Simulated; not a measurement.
## Run report: CHSeSi (charge +1), single-point calculation

- system: CHSeSi, charge +1
- method: RKS wB97M-V/def2-TZVPP

The geometry comes from this level: PBE0-D4/def2-TZVP.

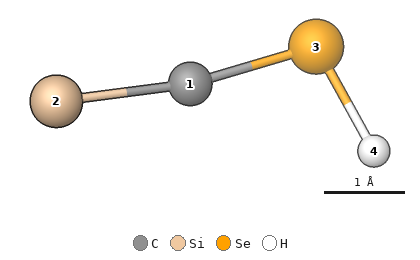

Figure 1. The input geometry (ball-and-stick view, seen at an oblique angle; atoms are numbered from 1 in the order of the input). Bond lengths as drawn: C–Se 1.71 Å, C–Si 1.75 Å and H–Se 1.50 Å.

Key numbers:

| quantity | value |
| --- | --- |
| outcome | converged |
| total energy | −74265.1341 eV |
| SCF solution under orbital rotations | stable |
| hardware | 2 threads of Arm Neoverse V1, 23 GiB of memory available, shared host |
| wall time | 6.5 s (CPU time 12 s) |
| peak memory | 0.33 GiB |

Input file:
```yaml
crystal:
  periodic: [false, false, false]
  atoms:
    - {symbol: C, position_ang: [-0.518685, 0.184446, 0.125086]}
    - {symbol: Si, position_ang: [0.374694, 1.575683, 0.698995]}
    - {symbol: Se, position_ang: [-1.545808, -1.003063, -0.563950]}
    - {symbol: H, position_ang: [-0.927418, -2.249744, -0.009614]}
basis:
  gaussian: {orbitals: def2-TZVPP}
total_charge: 1
hamiltonian: {xc: {name: wB97M-V}}
```

Run as:
```bash
dft run in.yaml --threads 2 --pin off --events-out ev --progress --plain --max-ram 4352MiB
```

The program's output:
```
Functional definition: wB97M-V
  name "wB97M-V"
  cite "Mardirossian & Head-Gordon, J. Chem. Phys. 144, 214110 (2016) doi:10.1063/1.4952647"
  cite "Becke, J. Chem. Phys. 107, 8554 (1997) doi:10.1063/1.475007"
  cite "Vydrov & Van Voorhis, J. Chem. Phys. 133, 244103 (2010) doi:10.1063/1.3521275"
  # Of w^i u^j: cxij and so on, Table III.
  parameter omega = 0.3/bohr
  parameter cx = 0.15
  parameter cx01 = 1.007
  parameter cx10 = 0.259
  parameter css00 = 0.443
  parameter css04 = -1.437
  parameter css10 = -4.535
  parameter css20 = -3.390
  parameter css43 = 4.278
  parameter cos00 = 1.000
  parameter cos10 = 1.358
  parameter cos20 = 2.924
  parameter cos21 = -8.812
  parameter cos60 = -1.390
  parameter cos61 = 9.142
  parameter b = 6.0
  parameter c = 0.01
  gx(w, u) = 1 - cx + cx01*u + cx10*w
  gss(w, u) = css00 + css04*u^4 + css10*w + css20*w^2 + css43*w^4*u^3
  gos(w, u) = cos00 + cos10*w + (cos20 + cos21*u)*w^2 + (cos60 + cos61*u)*w^6
  exchange = spin_sum(e_x_unif_sr(omega)*gx(b97_w, b97_u_x)) + cx*exact_x_sr(omega) + exact_x_lr(omega)
  correlation = spin_sum(e_c_pw_mod_same_spin*gss(b97_w, b97_u_same))
      + integral(e_c_pw_mod_opposite_spin*gos(b97_w_opposite, b97_u_opposite)) + vv10(b, c)
925 factors; their error is unknown
171 factors; integrals over basis functions are off by at most 6.1e-5 eV
mean field evaluation 1: about -74254.6068 eV, gradient 6.6e1 eV
mean field evaluation 2: about -74247.3613 eV, gradient 7.7e1 eV
mean field evaluation 4: about -74264.8791 eV, gradient 2.4e0 eV
mean field evaluation 8: about -74265.1340 eV, gradient 2.9e-1 eV
mean field evaluation 16: about -74265.1341 eV, gradient 1.3e-4 eV
mean field -74265.13409265 eV, -2729.1933391891 hartree, gradient 2.8e-5 eV, S^2 0.000000; 0 other end points of the search recorded, 0 dependent functions left out
reference -74265.13413245 eV, -2729.1933406516 hartree; 27, 27 occupied and 108, 108 virtual orbitals, 925 factors
Total energy: -74265.13413245 eV, -2729.1933406516 hartree
```
